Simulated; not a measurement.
# What other settings do to the phonons of ZnCu (Pm-3m)

Wanted: the effect of changed and faulty phonon settings on ZnCu (Pm-3m).

Program: an electronic-structure code. Level of theory: DFT PBEsol, scalar-relativistic, plane waves, PAW. Results are calculated unless marked as measured.

### 1. The starting structure

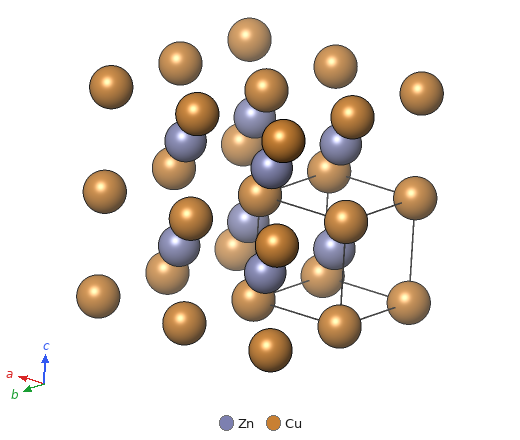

The cell as given, from a free direction (zinc blue, copper orange). 2×2×2 cells are drawn. Some periodic images of atoms are drawn too.

Structure file:

```cif
data_structure
_symmetry_space_group_name_H-M 'Pm-3m'
_symmetry_Int_Tables_number 221
_cell_length_a 2.9082
_cell_length_b 2.9082
_cell_length_c 2.9082
_cell_angle_alpha 90.000
_cell_angle_beta 90.000
_cell_angle_gamma 90.000
_cell_volume 24.60
loop_
_atom_site_label
_atom_site_type_symbol
_atom_site_symmetry_multiplicity
_atom_site_Wyckoff_symbol
_atom_site_fract_x
_atom_site_fract_y
_atom_site_fract_z
_atom_site_occupancy
Zn1 Zn 1 b 0.50000 0.50000 0.50000 1
Cu1 Cu 1 a 0.00000 0.00000 0.00000 1
```

### 2. Linear response at the zone centre

The cell comes from relaxations at this level that are not shown. The zone centre comes first: it holds the modes that light can see, as far as symmetry allows. No field response is asked, since the mesh shows no gap.

The input, input.yaml:

```yaml
crystal:
  lattice:
    - [2.9081581508, 0.0, 0.0]
    - [0.0, 2.9081581508, 0.0]
    - [0.0, 0.0, 2.9081581508]
  atoms:
    - { symbol: Zn, position: [0.5, 0.5, 0.5] }
    - { symbol: Cu, position: [0.0, 0.0, 0.0] }
kpoints:
  mp_grid: { grid: [16, 16, 16] }
hamiltonian:
  xc: pbesol
scf:
  occupations: { method: methfessel_paxton, width: 0.15 }
output:
  eigenvalues: true
phonons:
  method: dfpt
```

On the command line:

```bash
$ dft run input.yaml --threads 4 --pin off --max-ram 7168MiB --backend cpu --events-out ev --progress --plain --runs-dir out
```

Numbers of over 12 decimals in the logs are rounded to 6 here.

The program printed:

```text
Engine: dft, aarch64-unknown-linux-gnu
Pseudopotentials: kind: paw
Pseudopotential: Zn, paw, valence charge 12, recommended cutoff 420 eV (normal), Zn.paw
Pseudopotential: Cu, paw, valence charge 19, recommended cutoff 420 eV (normal), Cu.paw
Functional definition: PBEsol
  exchange = pbesol_x
  correlation = pbesol_c
Crystal: 2 atoms, lattice volume = 24.595 Å³
Basis set: ecut = 420 eV, 461 PW (Γ), exchange–correlation on 40×40×40 points (8 copies of the dense FFT grid, shifted against one another)
Bands: 20, of which v1, the nominal top of the filled ones, is band 16 counted from 1 (15 counted from 0)
Symmetry: 48 space group operations
k-points: 405 of 4096 (irreducible under 8 space group operations, time reversal used)
Non-local potential: Zn, projectors of the file, l = 0: 2, l = 1: 2, l = 2: 3, l = 3: 1
Non-local potential: Cu, projectors of the file, l = 0: 3, l = 1: 2, l = 2: 3, l = 3: 1
PAW form: soft (Blöchl's): semilocal exchange-correlation on the pseudo side does not see the compensation charge
PAW frozen core: Zn, regenerated for the run's functional, and the local potential with it (the file was generated under x = pbe(κ = 0.804, μ = 0.219515), c = pbe(β = 0.066725))
PAW frozen core: Cu, regenerated for the run's functional, and the local potential with it (the file was generated under x = pbe(κ = 0.804, μ = 0.219515), c = pbe(β = 0.066725))
PAW one-centre angular grid: Zn, 590 points (default); XC on 64 Gauss nodes
PAW one-centre angular grid: Cu, 590 points (default); XC on 64 Gauss nodes
Initial density: superposition of atomic densities (neutral atoms: chi_scale 0, normalization atom), corrected by the library's trained network
Initial wavefunctions: pseudopotential atomic-orbital guess
Functional: x = pbesol(κ = 0.804, μ = 0.123457), c = pbesol(β = 0.046)
SCF iter   1: F=—  HF=-9869.887198 eV  |F-HF|=—  |Δ(HF+E_count)|=         —  Δρ=1.39e-2  dr2=2.55e-2  ethr=1.77e-3  ⟨swp⟩=5.0  Hψ=33897  notcnv=0
preconditioner: auto → none  [metal: Δε(μ)=0.032 eV  Ē_g=12.983 eV  σ=0.150 eV  W_gap=0.18  n_scr=6 (ndim 8)  ℏωp=35.9 eV  f_vac=0.000  D(μ)=0.66/eV (n_scr^D=6)  sad-step TF]
SCF iter   2: F=—  HF=-9869.882160 eV  |F-HF|=—  |Δ(HF+E_count)|=   5.04e-3  S|Δr|=    0.00e0  Δρ=2.84e-3  dr2=1.27e-3  ethr=8.21e-5  ⟨swp⟩=2.1  Hψ=14241  notcnv=0  defer=1
SCF iter   3: F=—  HF=-9869.881858 eV  |F-HF|=—  |Δ(HF+E_count)|=   3.02e-4  S|Δr|=    0.00e0  Δρ=9.88e-4  dr2=1.35e-4  ethr=4.09e-6  ⟨swp⟩=1.1  Hψ=8084  notcnv=0  defer=7
SCF iter   4: F=—  HF=-9869.881810 eV  |F-HF|=—  |Δ(HF+E_count)|=   4.83e-5  S|Δr|=    0.00e0  Δρ=1.96e-4  dr2=4.99e-6  ethr=4.36e-7  ⟨swp⟩=2.0  Hψ=11947  notcnv=0  defer=7
SCF iter   5: F=—  HF=-9869.881801 eV  |F-HF|=—  |Δ(HF+E_count)|=   8.37e-6  S|Δr|=    0.00e0  Δρ=4.59e-5  dr2=2.29e-7  ethr=1.61e-8  ⟨swp⟩=2.0  Hψ=12531  notcnv=0  defer=7
SCF iter   6: F=—  HF=-9869.881801 eV  |F-HF|=—  |Δ(HF+E_count)|=   5.05e-7  S|Δr|=    0.00e0  Δρ=5.01e-6  dr2=2.23e-9  ethr=7.37e-10  ⟨swp⟩=2.0  Hψ=13029  notcnv=0  defer=7
SCF iter   7: F=—  HF=-9869.881801 eV  |F-HF|=—  |Δ(HF+E_count)|=   5.70e-9  S|Δr|=    0.00e0  Δρ=8.80e-7  dr2=1.08e-10  ethr=7.19e-12  ⟨swp⟩=2.2  Hψ=14173  notcnv=0  defer=7
SCF iter   8: F=-9869.881801 eV  HF=-9869.881801 eV  |F-HF|=1.82e-12  |Δ(HF+E_count)|=  6.55e-11  S|Δr|=    0.00e0  Δρ=3.83e-8  dr2=1.24e-13  ethr=1.00e-12  ⟨swp⟩=6.9  Hψ=39718  notcnv=0
SCF 1 converged in 8 iterations: F = -9869.881801 eV  dr2 = 1.24e-13
  greatest PAW one-centre occupation: 1.000 electrons in one spin orbital (limit 2), on the Cu atom at site 1 (counted from 0), in its partial waves of l = 0
DFPT response loops at Γ: preconditioner auto → Kerker (q_TF=auto, 2.836 Å⁻¹) (partly filled bands, converged f_vac=0.000); β = 1.00, the filter's whole step (`scf.mixing.beta` (0.50) is not read by the response loops under this deck's `scf.mixing.preconditioner`; to damp them name `kerker` or `kerker_dos`, under which they read `scf.mixing.beta`, and type it under 1.00, their step now; both keys bind the ground state too); Broyden in place of MSR1
SCF converged after 8 iterations
Stability not checked: this state was not tested for a lower state beside it, because cold or Methfessel-Paxton smearing, or corrected tetrahedra, fill the levels in a way that the test cannot read (fill_not_monotonic; see scf.lower_state_search)
Free energy (F): -9869.881801 eV
Harris-Foulkes:  -9869.881801 eV  (|F-HF|=1.82e-12)
Internal energy: -9869.880800 eV  (E = F + TS)
E sigma→0 (E₀):  -9869.881551 eV
Entropy (-TS):   -0.001001 eV (-0.500 meV/atom)
Fermi energy:    15.039090 eV
--- Per-component energies (eV) ---
  E_band       = -302.556516
  E_kinetic    = 432.879919
  E_local      = -5699.847452  (includes V_loc(G=0)·N_el)
  E_nonlocal   = 1003.605701
  E_hartree    = 2485.790741
  E_xc         = -226.429964
  E_vxc        = -170.138484  (∫ρ·V_xc dr)
  E_paw        = -3414.232929  (= ΣΔE_a)
  E_vpaw       = -840.637499  (= ΣTr[D̂ρ^β])
  E_aug_tail   = -0.000161  (compensation charges beyond the density's cutoff)
  E_ewald      = -4452.650212
  E_core_change = 1.003557  (= ΣΔE_core)
  E_smearing   = -0.001001  (= −TS)
  E_closure    = -0.000000  (closes the sum)
  Σ components = -9869.881801   (vs F -9869.881801, Δ=0.00e0)
--- Band table (eV; the first three rows and the last of 405) ---
  k-point 0: bands = [... 12 lower, 12.2765, 12.2765, 12.2765, 21.3220, 21.3220, 21.3220, 26.5171, 26.5171]
  k-point 1: bands = [... 12 lower, 12.2498, 12.2498, 12.2731, 20.6229, 21.4351, 21.4351, 26.5537, 26.9534]
  k-point 2: bands = [... 12 lower, 12.1758, 12.1758, 12.2634, 19.1633, 21.7678, 21.7678, 26.6642, 27.3322]
  k-point 404: bands = [... 12 lower, 12.5489, 12.5489, 19.1325, 19.4267, 19.4267, 19.4267, 19.6799, 19.6799]
--- Phonons (Γ-DFPT): 2 representative perturbations + reference, on 405 of 4096 k-points (Σ response iterations 8) ---
  k mesh reduced under 8 symmetry operations, with k and −k counted as one. Each operation leaves every solved perturbation unchanged. A smaller set is not used because it would not reduce the number of displacements times k-points to solve
  ASR residual: 7.720e-6 → 0.000e0 eV/Å²; symmetrization residual: 2.759e-6 eV/Å²
  ASR residual per site (eV/Å²): 7.00e-6 7.72e-6
  Γ frequencies (cm⁻¹): 0.00 0.00 0.00 210.51 210.51 210.51
  non-analytic LO–TO correction: not included (Born effective charges unavailable; polar crystals: no LO–TO splitting at Γ)
```

Elapsed: 16 s, on 4 threads of Arm Neoverse V1, shared host; peak memory 0.91 GiB; 58 s of CPU time.

In the SCF lines HF is the Harris–Foulkes energy and dr2 the Hartree energy of the density residual, in eV; the loop may stop once dr2 is under the threshold and the program's other checks hold. Hψ counts applications of the Hamiltonian.

Numbers from this step:

* volume per atom: 12.30 Å³
* gap on the k-mesh: 0 eV
* sum-rule residual before enforcement: 7.72e-6 eV/Å²
* point group: m-3m
* highest optical mode at the zone centre (no LO-TO term): 210.5 cm⁻¹
* lowest optical zone-centre mode: 210.5 cm⁻¹

Patterns of degenerate modes are one choice out of their space. The modes at Γ (shares of kinetic energy by element, %):

| mode | frequency (cm⁻¹) | symmetry | Zn % | Cu % |
| --- | --- | --- | --- | --- |
| 1 | 0.0 | acoustic | 51 | 49 |
| 2 | 0.0 | acoustic | 51 | 49 |
| 3 | 0.0 | acoustic | 51 | 49 |
| 4 | 210.5 | T1u | 49 | 51 |
| 5 | 210.5 | T1u | 49 | 51 |
| 6 | 210.5 | T1u | 49 | 51 |

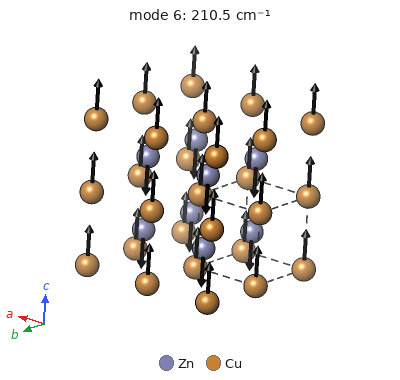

Displacement patterns of mode 6 at Γ; arrows are exaggerated. 2×2×2 cells are drawn. Some periodic images of atoms are drawn too.

Before it was imposed, the acoustic sum rule was missed by 7.7e-6 eV/Å². Small misses are needed for a sound result but don't prove that mesh and cutoff are converged. The lowest optical mode is real, 211 cm⁻¹.

### 3. Response at finite wavevector

Stability and thermal properties need the whole zone. Linear response on a 4×4×4 q mesh gives force constants as far as a supercell of that size would.

Edit input.yaml of step 2 so:

```diff
@@ -18 +18,8 @@
   method: dfpt
+  qmesh: [4, 4, 4]
+  temperatures: { t_max: 1000, t_step: 50 }
+  qpath:
+    path:
+      - [[0.0, 0.0, 0.0], [0.0, 0.5, 0.0], [0.5, 0.5, 0.0], [0.0, 0.0, 0.0], [0.5, 0.5, 0.5], [0.0, 0.5, 0.0]]
+      - [[0.5, 0.5, 0.5], [0.5, 0.5, 0.0]]
+    npoints: 10
```

The program printed:

```text
[...]
Crystal: 2 atoms, lattice volume = 24.595 Å³
Basis set: ecut = 420 eV, 461 PW (Γ), exchange–correlation on 40×40×40 points (8 copies of the dense FFT grid, shifted against one another)
Bands: 20, of which v1, the nominal top of the filled ones, is band 16 counted from 1 (15 counted from 0)
Symmetry: 48 space group operations
k-points: 165 of 4096
[...]
SCF iter   1: F=—  HF=-9869.887199 eV  |F-HF|=—  |Δ(HF+E_count)|=         —  Δρ=1.39e-2  dr2=2.55e-2  ethr=1.77e-3  ⟨swp⟩=5.0  Hψ=13812  notcnv=0
[...]
SCF iter   8: F=-9869.881801 eV  HF=-9869.881801 eV  |F-HF|=0.00e0  |Δ(HF+E_count)|=  5.82e-11  S|Δr|=    0.00e0  Δρ=3.59e-8  dr2=1.08e-13  ethr=1.00e-12  ⟨swp⟩=7.0  Hψ=16125  notcnv=0
SCF 1 converged in 8 iterations: F = -9869.881801 eV  dr2 = 1.08e-13
[...]
phonons: the bands overlap, so this run is a metal and interpolates without the dipole-dipole term. If the crystal is really an insulator or semiconductor, its LO-TO splitting is missing
NSCF: frozen V_eff on 165 k-points
[...]
DFPT response loops at q = (0, 0, 0) (fractional): preconditioner auto → Kerker (q_TF=auto, 2.836 Å⁻¹) (partly filled bands, converged f_vac=0.000); β = 1.00, the filter's whole step (`scf.mixing.beta` (0.50) is not read by the response loops under this deck's `scf.mixing.preconditioner`; to damp them name `kerker` or `kerker_dos`, under which they read `scf.mixing.beta`, and type it under 1.00, their step now; both keys bind the ground state too); Broyden in place of MSR1
[...]
SCF converged after 8 iterations
[...]
Free energy (F): -9869.881801 eV
[...]
Internal energy: -9869.880800 eV  (E = F + TS)
E sigma→0 (E₀):  -9869.881551 eV
Entropy (-TS):   -0.001001 eV (-0.500 meV/atom)
Fermi energy:    15.039090 eV
[...]
--- Band table (eV; the first three rows and the last of 165) ---
  k-point 0: bands = [... 12 lower, 12.2765, 12.2765, 12.2765, 21.3220, 21.3220, 21.3220, 26.5171, 26.5171]
  k-point 1: bands = [... 12 lower, 12.2498, 12.2498, 12.2731, 20.6229, 21.4351, 21.4351, 26.5537, 26.9534]
  k-point 2: bands = [... 12 lower, 12.1758, 12.1758, 12.2634, 19.1633, 21.7678, 21.7678, 26.6642, 27.3322]
  k-point 164: bands = [... 12 lower, 12.5489, 12.5489, 19.1325, 19.4267, 19.4267, 19.4267, 19.6799, 19.6799]
--- Phonons (Γ-DFPT): 2 representative perturbations + reference (Σ response iterations 8) ---
  ASR residual: 7.503e-6 → 0.000e0 eV/Å²; symmetrization residual: 2.666e-6 eV/Å²
  ASR residual per site (eV/Å²): 7.50e-6 6.65e-6
  Γ frequencies (cm⁻¹): 0.00 0.00 0.00 210.51 210.51 210.51
--- Phonons (arbitrary-q DFPT): 10 irreducible q on the 4×4×4 mesh ---
  q = [0.0000, 0.0000, 0.0000] (star 1, of the zone-centre solve; hermiticity 1.02e-6, symmetrization 3.15e-12): -0.00 -0.00 -0.00 210.51 210.51 210.51
  q = [0.0000, 0.0000, 0.2500] (star 6, 4 solved perturbations in 4032 linear systems a pass and spin channel, the states on 1296 of 4096 k-point pairs; hermiticity 1.02e-6, symmetrization 1.82e-12): 88.99 88.99 104.23 194.85 194.85 204.64
[...]
q = [0.0000, 0.2500, -0.5000] (star 12, 6 solved perturbations on 1296 of 4096 k-point pairs; hermiticity 1.54e-6, symmetrization 1.07e-7): 80.66 81.09 154.23 156.48 214.08 220.91
[...]
sum rule: each row above includes the acoustic sum rule's correction from the zone centre's row sums; it moved no ω² by more than (0.18 cm⁻¹)²
  mesh force constants: q→R imaginary residual 3.82e-18; ASR residual 7.503e-6 → 0.000e0 eV/Å²; symmetrization residual 1.155e-14 eV/Å²
  interpolated dispersion: 62 rows × 6 modes
  density of states and harmonic sums: on the 24×24×24 q-mesh, interpolated from the force constants of a 4×4×4 supercell (no non-analytic term)
  largest difference from the sums on the solved wave vectors: F 6.25e-3 eV, S 1.03e-5 and C_V 4.02e-6 eV/K
  zero-point energy: 0.055257 eV/cell   skipped modes (ω ≤ 0): 3   left out of the sums: 3.62e-5 of the cell's modes: C_V's classical limit lies that fraction below 3 k_B per atom; for a crystal, a wire or a layer, F and S can be off by more, and a phonons.interpolated_qmesh denser along its periods is the remedy for the sampling
```

Run time: 8.4 min. Hardware: 4 threads; peak memory 3.1 GiB.

Numbers from this step:

- sum-rule residual before enforcement: 7.50e-6 eV/Å²
- lowest frequency on the path: 0 cm⁻¹
- highest frequency on the path or at a solved wavevector: 236.6 cm⁻¹
- mean frequency: 148.6 cm⁻¹
- Debye temperature (second moment): 296 K
- logarithmic mean frequency: 133.4 cm⁻¹
- lowest mode on the q mesh (acoustic modes at Γ apart): 19.78 cm⁻¹
- zero-point energy per atom: 27.63 meV
- heat capacity at 300 K: 23.77 J/(mol atoms K)
- vibrational entropy at 300 K: 36.68 J/(mol atoms K)

Frequencies (cm⁻¹) solved at each irreducible wavevector; negative means imaginary. Frequencies by wavevector, by row:

| q in reciprocal lattice units | star | mode 1 | mode 2 | mode 3 | mode 4 | mode 5 | mode 6 |
| --- | --- | --- | --- | --- | --- | --- | --- |
| 0 0 0 | 1 | 0 | 0 | 0 | 210.5 | 210.5 | 210.5 |
| 0 0 0.25 | 6 | 89 | 89 | 104.2 | 194.8 | 194.8 | 204.6 |
| 0 0 -0.5 | 3 | 151.3 | 151.3 | 152.1 | 152.1 | 160.6 | 182.3 |
| 0 0.25 0.25 | 12 | 19.8 | 118.2 | 147.9 | 176.7 | 183.2 | 224.3 |
| 0 0.25 -0.5 | 12 | 80.7 | 81.1 | 154.2 | 156.5 | 214.1 | 220.9 |
| 0 -0.5 -0.5 | 3 | 23.2 | 23.2 | 158.5 | 167.1 | 236.6 | 236.6 |
| 0.25 0.25 0.25 | 8 | 79.3 | 79.3 | 124.7 | 200.2 | 204.9 | 204.9 |
| 0.25 0.25 -0.5 | 12 | 78.8 | 88.3 | 140.8 | 159.3 | 212.3 | 219.6 |
| 0.25 -0.5 -0.5 | 6 | 79 | 79 | 148.7 | 161 | 215.5 | 215.5 |
| -0.5 -0.5 -0.5 | 1 | 149.5 | 149.5 | 149.5 | 173.7 | 173.7 | 173.7 |

Symmetry leaves 10 wavevectors to solve. The lowest mode among them, the acoustic zeros apart, lies at q = (0, 0.25, 0.25) and is real, 19.8 cm⁻¹.

### 4. Test: SCF threshold 0.001 eV

The change under test: SCF threshold 0.001 eV. Left out, the threshold of a response run is 1e-10 eV or tighter, since second derivatives need a tighter ground state than energies do; the typed value is looser. Against the base run the input also has a 2×2×2 q mesh and a cap on SCF iterations.

Edit input.yaml of step 3 so:

```diff
@@ -14,2 +14,4 @@
   occupations: { method: methfessel_paxton, width: 0.15 }
+  max_iter: 80
+  convergence: { dr2_threshold: 0.001 }
 output:
@@ -18,3 +20,3 @@
   method: dfpt
-  qmesh: [4, 4, 4]
+  qmesh: [2, 2, 2]
   temperatures: { t_max: 1000, t_step: 50 }
```

The program printed:

```text
Engine: dft, aarch64-unknown-linux-gnu
Pseudopotentials: kind: paw
Pseudopotential: Zn, paw, valence charge 12, recommended cutoff 420 eV (normal), Zn.paw
Pseudopotential: Cu, paw, valence charge 19, recommended cutoff 420 eV (normal), Cu.paw
Functional definition: PBEsol
  exchange = pbesol_x
  correlation = pbesol_c
Crystal: 2 atoms, lattice volume = 24.595 Å³
Basis set: ecut = 420 eV, 461 PW (Γ), exchange–correlation on 40×40×40 points (8 copies of the dense FFT grid, shifted against one another)
Bands: 20, of which v1, the nominal top of the filled ones, is band 16 counted from 1 (15 counted from 0)
Symmetry: 48 space group operations
k-points: 165 of 4096
Non-local potential: Zn, projectors of the file, l = 0: 2, l = 1: 2, l = 2: 3, l = 3: 1
Non-local potential: Cu, projectors of the file, l = 0: 3, l = 1: 2, l = 2: 3, l = 3: 1
PAW form: soft (Blöchl's): semilocal exchange-correlation on the pseudo side does not see the compensation charge
PAW frozen core: Zn, regenerated for the run's functional, and the local potential with it (the file was generated under x = pbe(κ = 0.804, μ = 0.219515), c = pbe(β = 0.066725))
PAW frozen core: Cu, regenerated for the run's functional, and the local potential with it (the file was generated under x = pbe(κ = 0.804, μ = 0.219515), c = pbe(β = 0.066725))
PAW one-centre angular grid: Zn, 590 points (default); XC on 64 Gauss nodes
PAW one-centre angular grid: Cu, 590 points (default); XC on 64 Gauss nodes
Initial density: superposition of atomic densities (neutral atoms: chi_scale 0, normalization atom), corrected by the library's trained network
Initial wavefunctions: pseudopotential atomic-orbital guess
Functional: x = pbesol(κ = 0.804, μ = 0.123457), c = pbesol(β = 0.046)
SCF iter   1: F=—  HF=-9869.887200 eV  |F-HF|=—  |Δ(HF+E_count)|=         —  Δρ=1.39e-2  dr2=2.55e-2  ethr=1.77e-3  ⟨swp⟩=5.0  Hψ=13812  notcnv=0
preconditioner: auto → none  [metal: Δε(μ)=0.032 eV  Ē_g=12.983 eV  σ=0.150 eV  W_gap=0.18  n_scr=6 (ndim 8)  ℏωp=35.9 eV  f_vac=0.000  D(μ)=0.66/eV (n_scr^D=6)  sad-step TF]
SCF iter   2: F=—  HF=-9869.882162 eV  |F-HF|=—  |Δ(HF+E_count)|=   5.04e-3  S|Δr|=    0.00e0  Δρ=2.84e-3  dr2=1.27e-3  ethr=8.21e-5  ⟨swp⟩=2.1  Hψ=5876  notcnv=0  defer=1
SCF iter   3: F=—  HF=-9869.881852 eV  |F-HF|=—  |Δ(HF+E_count)|=   3.11e-4  S|Δr|=    0.00e0  Δρ=9.88e-4  dr2=1.35e-4  ethr=4.09e-6  ⟨swp⟩=1.1  Hψ=3280  notcnv=0  defer=7
SCF iter   4: F=—  HF=-9869.881804 eV  |F-HF|=—  |Δ(HF+E_count)|=   4.79e-5  S|Δr|=    0.00e0  Δρ=1.98e-4  dr2=5.09e-6  ethr=4.36e-7  ⟨swp⟩=9.7  Hψ=28622  notcnv=0
SCF iter   5: F=-9869.881801 eV  HF=-9869.881801 eV  |F-HF|=1.56e-7  |Δ(HF+E_count)|=   3.04e-6  S|Δr|=    0.00e0  Δρ=4.57e-5  dr2=2.26e-7  ethr=1.64e-8  ⟨swp⟩=10.3  Hψ=28134  notcnv=0
SCF 1 converged in 5 iterations: F = -9869.881801 eV  dr2 = 2.26e-7
[...]
phonons: the bands overlap, so this run is a metal and interpolates without the dipole-dipole term. If the crystal is really an insulator or semiconductor, its LO-TO splitting is missing
NSCF: frozen V_eff on 165 k-points
NSCF: frozen V_eff on 405 k-points
DFPT response loops at q = (0, 0, 0) (fractional): preconditioner auto → Kerker (q_TF=auto, 2.836 Å⁻¹) (partly filled bands, converged f_vac=0.000); β = 1.00, the filter's whole step (`scf.mixing.beta` (0.50) is not read by the response loops under this deck's `scf.mixing.preconditioner`; to damp them name `kerker` or `kerker_dos`, under which they read `scf.mixing.beta`, and type it under 1.00, their step now; both keys bind the ground state too); Broyden in place of MSR1
NSCF: frozen V_eff on 1458 k-points
DFPT response loops at q = (0, 0, -0.5) (fractional): mixed as the last ones told, above
NSCF: frozen V_eff on 1458 k-points
DFPT response loops at q = (0, -0.5, -0.5) (fractional): mixed as the last ones told, above
```

Wall time 61 s (4 threads); peak memory 1.3 GiB.

The run was cut off at the time limit after its SCF cycle had converged; no result of it is taken.

The program's message: “Warning: RAYON”

The fault put into the input: an SCF threshold too loose for phonons.

(Continued in part 2 of 2.)

[Logs are printed without paths, hosts, clocks, repeated set-up lines and the standing remarks that a program may print on its own settings, such as how far it seeks lower states.]

[Hosts, paths, dates, database ids (printed as entryN), source tags and the programs' standing remarks are cut or masked in the printed files.]
